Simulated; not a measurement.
**Run report: TiAl, single-point calculation**

The run: single-point calculation of TiAl (8 atoms in the cell). Method and program: DFT PBE, scalar-relativistic, plane waves, PAW, no spin polarisation.

The structure derives from an entry of the Crystallography Open Database. It belongs to a series of runs on one base structure; here: the host in the larger cell, on the changed cell's mesh. Figures and captions count atoms from 1; the log counts them from 0 in places.

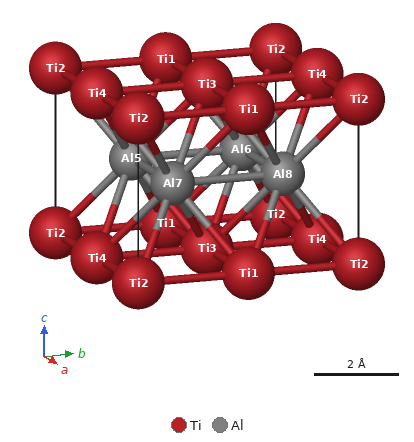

*The input geometry (ball-and-stick view of the cell of the calculation, seen slightly off an axis; atoms are numbered from 1 in the order of the input).*

Near neighbours in the crystal (not all of them lie inside the picture): Ti has 8 Al at 2.85 Å and 4 Ti at 2.83 Å; Al has 4 Al at 2.83 Å and 8 Ti at 2.85 Å.

**The input**
```yaml
crystal:
  lattice:
    - [5.6523750328, 0.0, 0.0]
    - [0.0, 5.6523750328, 0.0]
    - [0.0, 0.0, 4.0634171224]
  atoms:
    - { symbol: Ti, position: [0.0, 0.5, 0.0] }
    - { symbol: Ti, position: [0.0, 0.0, 0.0] }
    - { symbol: Ti, position: [0.5, 0.5, 0.0] }
    - { symbol: Ti, position: [0.5, 0.0, 0.0] }
    - { symbol: Al, position: [0.25, 0.25, 0.5] }
    - { symbol: Al, position: [0.25, 0.75, 0.5] }
    - { symbol: Al, position: [0.75, 0.25, 0.5] }
    - { symbol: Al, position: [0.75, 0.75, 0.5] }
basis:
  ecutwfc: 420
kpoints:
  mp_grid: { grid: [6, 6, 8] }
hamiltonian:
  xc: pbe
scf:
  occupations: { method: gaussian, width: 0.1 }
output:
  forces: true
  stress: true
  eigenvalues: true
```

Run on 2 threads of Arm Neoverse V2, 24 GiB of memory available, shared host.

Launched with:
```bash
dft run input.yaml --threads 2 --pin off --max-ram 5120MiB --backend cpu --events-out ev --progress --plain --runs-dir out
```

**Output**
```
Engine: dft, aarch64-unknown-linux-gnu
Pseudopotentials: kind: paw
Pseudopotential: Ti, paw, valence charge 12, recommended cutoff 420 eV (normal), Ti.paw
Pseudopotential: Al, paw, valence charge 3, recommended cutoff 420 eV (normal), Al.paw
Functional definition: PBE
  parameter kappa = 0.804
  parameter beta = 0.06672455060314922
  exchange = pbe_x(kappa = kappa, mu = beta*pi^2/3)
  correlation = pbe_c(beta = beta)
Crystal: 8 atoms, lattice volume = 129.824 Å³
Basis set: ecut = 420 eV, 2537 PW (Γ), exchange–correlation on 80×80×60 points (8 copies of the dense FFT grid, shifted against one another)
Bands: 38, of which v1, the nominal top of the filled ones, is band 30 counted from 1 (29 counted from 0)
Symmetry: 64 space group operations
Space group: P4/mmm (ITA 123), of the structure as read, at distance tolerance 5.1e-5 Å
k-points: 50 of 288
Non-local potential: Ti, projectors of the file, l = 0: 3, l = 1: 2, l = 2: 3, l = 3: 1
Non-local potential: Al, projectors of the file, l = 0: 2, l = 1: 2, l = 2: 1
PAW form: soft (Blöchl's): semilocal exchange-correlation on the pseudo side does not see the compensation charge
PAW one-centre angular grid: Ti, 590 points (default); XC on 64 Gauss nodes
PAW one-centre angular grid: Al, 110 points (default); XC on 64 Gauss nodes
Initial density: superposition of atomic densities (neutral atoms: chi_scale 0, normalization atom), corrected by the library's trained network
Initial wavefunctions: pseudopotential atomic-orbital guess
Functional: x = pbe(κ = 0.804, μ = 0.2195149727645171), c = pbe(β = 0.06672455060314922)
SCF iter   1: F=—  HF=-12151.947641 eV  |F-HF|=—  |Δ(HF+E_count)|=         —  Δρ=3.03e-3  dr2=8.71e-3  ethr=1.77e-3  ⟨swp⟩=5.7  Hψ=7805  notcnv=0
preconditioner: auto → Kerker (q_TF=auto, 2.399 Å⁻¹)  [metal: Δε(μ)=0.000 eV  Ē_g=3.949 eV  σ=0.100 eV  W_gap=0.00  n_scr=30 (ndim 8)  ℏωp=17.2 eV  f_vac=0.000  D(μ)=6.12/eV (n_scr^D=46)]
SCF iter   2: F=—  HF=-12151.946939 eV  |F-HF|=—  |Δ(HF+E_count)|=   7.02e-4  Δρ=1.55e-3  dr2=1.85e-3  ethr=1.45e-5  ⟨swp⟩=2.0  Hψ=2529  notcnv=0
SCF iter   3: F=—  HF=-12151.947032 eV  |F-HF|=—  |Δ(HF+E_count)|=   9.26e-5  Δρ=3.76e-4  dr2=1.76e-4  ethr=3.08e-6  ⟨swp⟩=2.5  Hψ=3082  notcnv=0
SCF iter   4: F=—  HF=-12151.947022 eV  |F-HF|=—  |Δ(HF+E_count)|=   1.02e-5  Δρ=9.11e-5  dr2=6.65e-6  ethr=2.93e-7  ⟨swp⟩=2.0  Hψ=2338  notcnv=0
SCF iter   5: F=—  HF=-12151.947144 eV  |F-HF|=—  |Δ(HF+E_count)|=   1.23e-4  Δρ=1.52e-5  dr2=1.75e-7  ethr=1.11e-8  ⟨swp⟩=2.0  Hψ=2434  notcnv=0
SCF iter   6: F=-12151.947144 eV  HF=-12151.947144 eV  |F-HF|=2.13e-9  |Δ(HF+E_count)|=   2.90e-8  Δρ=1.96e-6  dr2=4.94e-9  ethr=1.67e-10  ⟨swp⟩=7.8  Hψ=7033  notcnv=0
SCF 1 converged in 6 iterations: F = -12151.947144 eV  dr2 = 4.94e-9
  greatest PAW one-centre occupation: 0.999 electrons in one spin orbital (limit 2), on the Ti atom at site 3 (counted from 0), in its partial waves of l = 0
SCF converged after 6 iterations
Free energy (F): -12151.947144 eV
Harris-Foulkes:  -12151.947144 eV  (|F-HF|=2.13e-9)
Internal energy: -12151.915794 eV  (E = F + TS)
E sigma→0 (E₀):  -12151.931469 eV
Entropy (-TS):   -0.031350 eV (-3.919 meV/atom)
Fermi energy:    10.958744 eV
--- Per-component energies (eV) ---
  E_band       = -659.614945
  E_kinetic    = 1185.712341
  E_local      = -4304.981555  (includes V_loc(G=0)·N_el)
  E_nonlocal   = 76.356225
  E_hartree    = 1845.369101
  E_xc         = -550.973833
  E_vxc        = -606.475080  (∫ρ·V_xc dr)
  E_paw        = -6062.121497  (= ΣΔE_a)
  E_vpaw       = -700.961229  (= ΣTr[D̂ρ^β])
  E_aug_tail   = 0.000507  (compensation charges beyond the density's cutoff)
  E_ewald      = -4341.277082
  E_smearing   = -0.031350  (= −TS)
  E_closure    = 0.000000  (closes the sum)
  Σ components = -12151.947144   (vs F -12151.947144, Δ=0.00e0)
--- Forces (eV/Å), atoms counted from 1 ---
  atom   1  Ti     0.00000000     0.00000000    -0.00000000
  atom   2  Ti     0.00000000     0.00000000     0.00000000
  atom   3  Ti     0.00000000    -0.00000000    -0.00000000
  atom   4  Ti     0.00000000     0.00000000    -0.00000000
  atom   5  Al     0.00000000     0.00000000     0.00000000
  atom   6  Al     0.00000000     0.00000000     0.00000000
  atom   7  Al     0.00000000     0.00000000     0.00000000
  atom   8  Al     0.00000000     0.00000000     0.00000000
  max |Σ_I F_I| component: 1.23e-26 eV/Å
--- Stress (GPa, compression-positive) ---
        0.043220       0.000000      -0.000000
       -0.000000       0.043220       0.000000
       -0.000000       0.000000       0.028411
  P = ⅓ Tr σ = 0.0383 GPa (0.383 kbar)
--- Band table (eV; the first three rows and the last of 50) ---
  k-point 0: bands = ["-45.6358", "-45.5781", "-45.5781", "-45.5227", "-22.0730", "-22.0730", "-22.0380", "-22.0059", "-22.0059", "-21.9809", "-21.9809", "-21.9280", "-21.6011", "-21.6011", "-21.5596", "-21.5596", "1.9467", "6.4073", "6.4073", "6.4532", "6.4532", "7.7786", "9.1133", "9.2826", "9.2826", "10.1240", "10.5025", "10.5025", "10.5644", "10.6366", "10.7189", "10.7189", "10.7639", "10.7639", "12.7018", "12.7018", "13.1202", "13.1202"]
  k-point 1: bands = ["-45.6357", "-45.5781", "-45.5781", "-45.5226", "-22.0726", "-22.0726", "-22.0405", "-22.0057", "-22.0057", "-21.9827", "-21.9827", "-21.9296", "-21.6011", "-21.6011", "-21.5595", "-21.5595", "2.0898", "6.3509", "6.3509", "6.6056", "6.6056", "7.8598", "8.5046", "9.3614", "9.3614", "9.8050", "9.8050", "10.1480", "10.6830", "10.6830", "10.7541", "10.9245", "11.6494", "11.6494", "12.7094", "12.7094", "13.0627", "13.0627"]
  k-point 2: bands = ["-45.6354", "-45.5779", "-45.5779", "-45.5224", "-22.0716", "-22.0716", "-22.0467", "-22.0053", "-22.0053", "-21.9872", "-21.9872", "-21.9334", "-21.6009", "-21.6009", "-21.5593", "-21.5593", "2.4968", "6.2237", "6.2237", "7.0396", "7.0396", "7.3649", "8.0770", "9.2045", "9.2045", "9.5490", "9.5490", "10.2072", "10.5224", "10.5224", "11.2948", "11.3107", "12.7278", "12.7278", "12.8083", "12.8083", "12.9321", "12.9321"]
  k-point 49: bands = ["-45.5784", "-45.5784", "-45.5784", "-45.5784", "-21.9954", "-21.9954", "-21.9954", "-21.9954", "-21.8187", "-21.8187", "-21.8187", "-21.8187", "-21.8050", "-21.8050", "-21.8050", "-21.8050", "5.1913", "5.1913", "5.1913", "5.1913", "7.9819", "7.9819", "7.9819", "7.9819", "10.3590", "10.3590", "10.3590", "10.3590", "11.6284", "11.6284", "11.6284", "11.6284", "12.2669", "12.2669", "12.2669", "12.2669", "12.5080", "12.5080"]
```

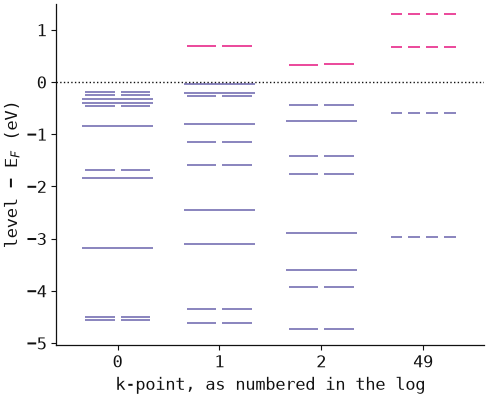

*Kohn–Sham levels near the Fermi level (dotted) at the few k-points that the log prints; levels within 0.02 eV of each other stand side by side.*

The system is metallic on the full mesh.

**Summary**

```csv
quantity,value
outcome,converged
space group (tolerance 0.01 Å),P4/mmm (123)
electrons treated,60
free energy,−12151.9471 eV
Fermi energy,10.959 eV
gap on the k-point mesh,none (metallic)
pressure,0.04 GPa
largest force (length of the vector),under 0.001 eV/Å
wall time,5.3 s (CPU time 10 s)
peak memory,0.49 GiB
```
